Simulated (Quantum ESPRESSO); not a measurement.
# Moments of KNiF3 from a parallel start

Aim: the moments that KNiF3 holds when they start parallel.

Main program and level: Quantum ESPRESSO 7.5; PBE with U = 6 eV on Ni d (ortho-atomic projectors); plane waves with GBRV 1.5 PBE potentials, no spin-orbit coupling.

The database entry behind the starting cell differs from later determinations by our own check (about 0.35 % short), so it need not match the best structure at ambient conditions.

## Step 1: The structure

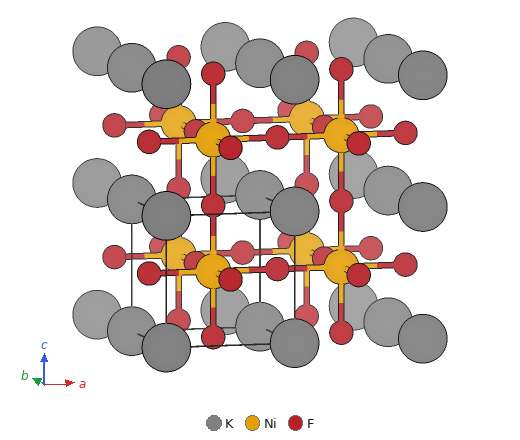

The cell as given, slightly off an axis (potassium grey, nickel orange, fluorine red). 2×2×2 cells are drawn. Some periodic images of atoms are drawn too.

The cell comes from the Crystallography Open Database.

## Step 2: Run 1, typed as ferro +

The signs are those of the starting moments on the seeded atoms, the atoms that are given a moment.

pw.in

```
&CONTROL
  calculation = 'scf'
  prefix = 'pwscf'
  outdir = './tmp'
  pseudo_dir = './pseudo'
  disk_io = 'nowf'
  tprnfor = .true.
  tstress = .true.
/
&SYSTEM
  ibrav = 0
  nat = 5
  ntyp = 3
  ecutwfc = 40
  ecutrho = 280
  nbnd = 34
  occupations = 'smearing'
  smearing = 'fd'
  degauss = 0.00367493
  nspin = 2
  starting_magnetization(1) = 0
  starting_magnetization(2) = 0.1111
  starting_magnetization(3) = 0
/
&ELECTRONS
  conv_thr = 1d-08
  electron_maxstep = 150
  mixing_beta = 0.3
/
ATOMIC_SPECIES
K      39.0983 k_pbe_v1.4.uspp.F.UPF
Ni     58.6934 ni_pbe_v1.4.uspp.F.UPF
F      18.9984 f_pbe_v1.4.uspp.F.UPF
CELL_PARAMETERS bohr
   7.5589044985    0.0000000000    0.0000000000
   0.0000000000    7.5589044985    0.0000000000
   0.0000000000    0.0000000000    7.5589044985
ATOMIC_POSITIONS crystal
K       0.0000000000    0.0000000000    0.0000000000
Ni      0.5000000000    0.5000000000    0.5000000000
F       0.5000000000    0.5000000000    0.0000000000
F       0.0000000000    0.5000000000    0.5000000000
F       0.5000000000    0.0000000000    0.5000000000
K_POINTS automatic
6 6 6 0 0 0
HUBBARD {ortho-atomic}
U Ni-3d 6.0000
```

Launch:

```
> OMP_NUM_THREADS=1 mpirun -n 2 pw.x -nk 2 -in pw.in > pw.out
```

The log of the run:

```text
Program PWSCF v.7.5 starts

     Message from routine setup:
     using ibrav=0 with symmetry is DISCOURAGED, use correct ibrav instead

     K-points division:     npool     =       2
     Subspace diagonalization in iterative solution of the eigenvalue problem:

     G-vector sticks info
     --------------------
     sticks:   dense  smooth     PW     G-vecs:    dense   smooth      PW
     Sum        1281     725    221                34265    14771    2517

     Using Slab Decomposition

     bravais-lattice index     =            0
     lattice parameter (alat)  =       7.5589  a.u.
     unit-cell volume          =     431.8934 (a.u.)^3
     number of atoms/cell      =            5
     number of atomic types    =            3
     number of electrons       =        48.00
     number of Kohn-Sham states=           34
     kinetic-energy cutoff     =      40.0000  Ry
     charge density cutoff     =     280.0000  Ry
     scf convergence threshold =      1.0E-08
     mixing beta               =       0.3000
     number of iterations used =            8  plain     mixing
     Exchange-correlation=  SLA  PW   PBX  PBC
                           (   1   4   3   4   0   0   0)
     Hubbard projectors: ortho-atomic
     Hubbard parameters of DFT+U (Dudarev formulation) in eV:
     U(Ni-3d) =  6.0000

     Internal variables: lda_plus_u =T, lda_plus_u_kind = 0

     Internal variables: orbital_resolved =F, hub_pot_fix =F, apply_U = F

     celldm(1)=   7.558904  celldm(2)=   0.000000  celldm(3)=   0.000000
     celldm(4)=   0.000000  celldm(5)=   0.000000  celldm(6)=   0.000000

     crystal axes: (cart. coord. in units of alat)
               a(1) = (   1.000000   0.000000   0.000000 )
               a(2) = (   0.000000   1.000000   0.000000 )
               a(3) = (   0.000000   0.000000   1.000000 )

     reciprocal axes: (cart. coord. in units 2 pi/alat)
               b(1) = (  1.000000  0.000000  0.000000 )
               b(2) = (  0.000000  1.000000  0.000000 )
               b(3) = (  0.000000  0.000000  1.000000 )

     PseudoPot. # 1 for K  read from file:
     k_pbe_v1.4.uspp.F.UPF
     Pseudo is Ultrasoft + core correction, Zval =  9.0
     Generated by new atomic code, or converted to UPF format
     Using radial grid of  841 points,  6 beta functions with:
                l(1) =   0
                l(2) =   0
                l(3) =   1
                l(4) =   1
                l(5) =   2
                l(6) =   2
     Q(r) pseudized with  6 coefficients,  rinner =    1.500   1.500   1.500
                                                       1.500   1.500

     PseudoPot. # 2 for Ni read from file:
     ni_pbe_v1.4.uspp.F.UPF
     Pseudo is Ultrasoft + core correction, Zval = 18.0
     Generated by new atomic code, or converted to UPF format
     Using radial grid of  865 points,  6 beta functions with:
                l(1) =   0
                l(2) =   0
                l(3) =   1
                l(4) =   1
                l(5) =   2
                l(6) =   2
     Q(r) pseudized with 10 coefficients,  rinner =    0.980   0.980   0.980
                                                       0.980   0.980

     PseudoPot. # 3 for F  read from file:
     f_pbe_v1.4.uspp.F.UPF
     Pseudo is Ultrasoft, Zval =  7.0
     Generated by new atomic code, or converted to UPF format
     Using radial grid of  799 points,  4 beta functions with:
                l(1) =   0
                l(2) =   0
                l(3) =   1
                l(4) =   1
     Q(r) pseudized with  8 coefficients,  rinner =    0.950   0.950   0.950

     atomic species   valence    mass     pseudopotential
     K                 9.00    39.09830     K ( 1.00)
     Ni               18.00    58.69340     Ni( 1.00)
     F                 7.00    18.99840     F ( 1.00)

     Starting magnetic structure
     atomic species   magnetization
     K               0.000
     Ni              0.111
     F               0.000

     48 Sym. Ops., with inversion, found

   Cartesian axes

     site n.     atom                  positions (alat units)
         1        K      tau(   1) = (   0.0000000   0.0000000   0.0000000  )
         2        Ni     tau(   2) = (   0.5000000   0.5000000   0.5000000  )
         3        F      tau(   3) = (   0.5000000   0.5000000   0.0000000  )
         4        F      tau(   4) = (   0.0000000   0.5000000   0.5000000  )
         5        F      tau(   5) = (   0.5000000   0.0000000   0.5000000  )

     number of k points=    20  Fermi-Dirac smearing, width (Ry)=  0.0037
                       cart. coord. in units 2pi/alat
        k(    1) = (   0.0000000   0.0000000   0.0000000), wk =   0.0046296
        k(    2) = (   0.0000000   0.0000000   0.1666667), wk =   0.0277778
        k(    3) = (   0.0000000   0.0000000   0.3333333), wk =   0.0277778
        k(    4) = (   0.0000000   0.0000000  -0.5000000), wk =   0.0138889
        k(    5) = (   0.0000000   0.1666667   0.1666667), wk =   0.0555556
        [... 15 further k-points ...]

     Dense  grid:    34265 G-vectors     FFT dimensions: (  45,  45,  45)

     Smooth grid:    14771 G-vectors     FFT dimensions: (  32,  32,  32)

     Check: negative core charge=   -0.000006
     Generating pointlists ...
     new r_m :   0.2917 (alat units)  2.2048 (a.u.) for type    1
     new r_m :   0.2063 (alat units)  1.5590 (a.u.) for type    2
     new r_m :   0.2063 (alat units)  1.5590 (a.u.) for type    3

     Initial potential from superposition of free atoms

     starting charge      45.4966, renormalised to      48.0000

     STARTING HUBBARD OCCUPATIONS:

     =================== HUBBARD OCCUPATIONS ===================
     ------------------------ ATOM    2 ------------------------
     Tr[ns(  2)] (up, down, total) =   5.00000  3.00000  8.00000
     Atomic magnetic moment for atom   2 =   2.00000
     [... lines left out ...]
     Number of occupied Hubbard levels =    8.0000

     Atomic wfc used for Hubbard projectors are orthogonalized

     Starting wfcs are   33 randomized atomic wfcs +    1 random wfcs

     Self-consistent Calculation

     iteration #  1     ecut=    40.00 Ry     beta= 0.30
     Davidson diagonalization with overlap
     ethr =  1.00E-02,  avg # of iterations =  6.5

     =================== HUBBARD OCCUPATIONS ===================
     ------------------------ ATOM    2 ------------------------
     Tr[ns(  2)] (up, down, total) =   4.57848  1.11459  5.69307
     Atomic magnetic moment for atom   2 =   3.46389
     [... lines left out ...]
     Number of occupied Hubbard levels =    5.6931

     total energy              =    -542.61336197 Ry
     estimated scf accuracy    <      11.26683858 Ry

     total magnetization       =     3.42 Bohr mag/cell
     absolute magnetization    =     3.75 Bohr mag/cell

     iteration #  2     ecut=    40.00 Ry     beta= 0.30
     Davidson diagonalization with overlap
     ethr =  1.00E-02,  avg # of iterations =  3.1

     total energy              =    -545.26209478 Ry
     estimated scf accuracy    <       6.65934151 Ry

     total magnetization       =     0.82 Bohr mag/cell
     absolute magnetization    =     0.83 Bohr mag/cell

     iteration #  3     ecut=    40.00 Ry     beta= 0.30
     Davidson diagonalization with overlap
     ethr =  1.00E-02,  avg # of iterations =  1.9

     total energy              =    -546.23025518 Ry
     estimated scf accuracy    <       0.35426639 Ry

     total magnetization       =     2.00 Bohr mag/cell
     absolute magnetization    =     2.03 Bohr mag/cell

     [... further iterations left out ...]

     iteration # 10     ecut=    40.00 Ry     beta= 0.30
     Davidson diagonalization with overlap
     ethr =  6.68E-09,  avg # of iterations =  2.3

     total energy              =    -546.37650641 Ry
     estimated scf accuracy    <       0.00000094 Ry

     total magnetization       =     2.00 Bohr mag/cell
     absolute magnetization    =     2.03 Bohr mag/cell

     iteration # 11     ecut=    40.00 Ry     beta= 0.30
     Davidson diagonalization with overlap
     ethr =  1.95E-09,  avg # of iterations =  3.0

     total energy              =    -546.37651300 Ry
     estimated scf accuracy    <       0.00000028 Ry

     total magnetization       =     2.00 Bohr mag/cell
     absolute magnetization    =     2.02 Bohr mag/cell

     iteration # 12     ecut=    40.00 Ry     beta= 0.30
     Davidson diagonalization with overlap
     ethr =  5.75E-10,  avg # of iterations =  2.1

     total energy              =    -546.37651618 Ry
     estimated scf accuracy    <       0.00000005 Ry

     total magnetization       =     2.00 Bohr mag/cell
     absolute magnetization    =     2.02 Bohr mag/cell

     iteration # 13     ecut=    40.00 Ry     beta= 0.30
     Davidson diagonalization with overlap
     ethr =  1.10E-10,  avg # of iterations =  2.4

     Magnetic moment per site  (integrated on atomic sphere of radius R)
     atom   1 (R=0.292)  charge=  7.6254  magn= -0.0005
     atom   2 (R=0.206)  charge= 15.3780  magn=  1.7760
     atom   3 (R=0.206)  charge=  6.5342  magn=  0.0498
     atom   4 (R=0.206)  charge=  6.5342  magn=  0.0498
     atom   5 (R=0.206)  charge=  6.5342  magn=  0.0498

     End of self-consistent calculation

     =================== HUBBARD OCCUPATIONS ===================
     ------------------------ ATOM    2 ------------------------
     Tr[ns(  2)] (up, down, total) =   4.98893  3.16356  8.15249
     Atomic magnetic moment for atom   2 =   1.82537
     [... lines left out ...]
     Number of occupied Hubbard levels =    8.1525

     [... lines left out ...]
     the Fermi energy is     7.1803 ev

!    total energy              =    -546.37651918 Ry
     estimated scf accuracy    <          5.3E-10 Ry
     smearing contrib. (-TS)   =       0.00000000 Ry
     internal energy E=F+TS    =    -546.37651918 Ry

     The total energy is F=E-TS. E is the sum of the following terms:
     one-electron contribution =    -387.47144897 Ry
     hartree contribution      =     216.96076588 Ry
     xc contribution           =     -72.95365864 Ry
     ewald contribution        =    -302.95325932 Ry
     Hubbard energy            =       0.04108187 Ry

     total magnetization       =     2.00 Bohr mag/cell
     absolute magnetization    =     2.02 Bohr mag/cell

     convergence has been achieved in  13 iterations

     Forces acting on atoms (cartesian axes, Ry/au):

     atom    1 type  1   force =     0.00000000    0.00000000    0.00000000
     atom    2 type  2   force =     0.00000000    0.00000000    0.00000000
     atom    3 type  3   force =     0.00000000    0.00000000    0.00000000
     atom    4 type  3   force =     0.00000000    0.00000000    0.00000000
     atom    5 type  3   force =     0.00000000    0.00000000    0.00000000

     Total force =     0.000000     Total SCF correction =     0.000000

     Computing stress (Cartesian axis) and pressure

          total   stress  (Ry/bohr**3)                   (kbar)     P=       42.75
   0.00029058   0.00000000   0.00000000           42.75        0.00        0.00
   0.00000000   0.00029058   0.00000000            0.00       42.75        0.00
   0.00000000   0.00000000   0.00029058            0.00        0.00       42.75

=------------------------------------------------------------------------------=
   JOB DONE.
=------------------------------------------------------------------------------=
```

Wall time 27 s (2 MPI ranks of Arm Neoverse V2, shared host); peak memory 0.31 GiB.

Spin moment in the atom's sphere by atom:

| atom | spin moment in the atom's sphere (μB) |
| --- | --- |
| K1 | 0.00 |
| Ni2 | 1.78 |
| F3 | 0.05 |
| F4 | 0.05 |
| F5 | 0.05 |

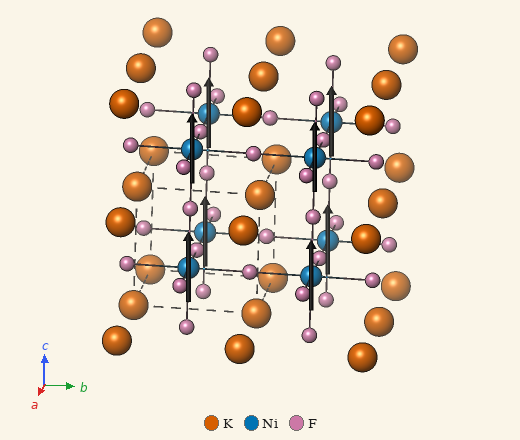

Spin moment in the atom's sphere as arrows, the longest 1.78 μB. Up and down stand for the sign. Arrows give size and sign along the axis of quantisation, drawn up and down the page. 2×2×2 cells are drawn. Some periodic images of atoms are drawn too.

Numbers from this step:

```
smearing term TS       : 0 eV
pressure               : 4.274 GPa
magnetization          : 2 μB
absolute magnetization : 2.025 μB
final state            : ferromagnetic
```

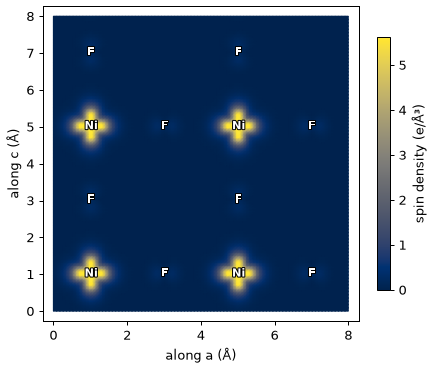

Spin density in the ac plane at fractional y = 0.500, with atoms of Ni and F within 0.2 Å of it. The map starts off the cell's origin, so that atoms lie inside it.

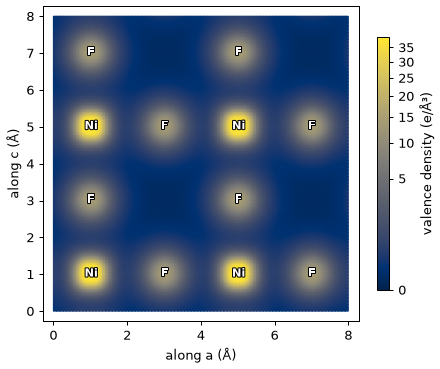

Valence density in the ac plane at fractional y = 0.500, with atoms of Ni and F within 0.2 Å of it. It is the smooth field of the valence electrons, not physical close to the nuclei. The map starts off the cell's origin, so that atoms lie inside it. The colour scale is stretched toward low values.

(Continued in part 2 of 2.)

[Logs and program files are shortened in this print: banners, set-up blocks, solver, clock and traceback lines can be left out without a mark of their own.]

[Logs are printed without paths, hosts, clocks, repeated set-up lines and the standing remarks that a program may print on its own settings, such as how far it seeks lower states.]

[Hosts, paths, dates, database ids (printed as entryN), source tags and the programs' standing remarks are cut or masked in the printed files.]

[Where a cell is said to come from a database of computed structures, the database is the Materials Project.]
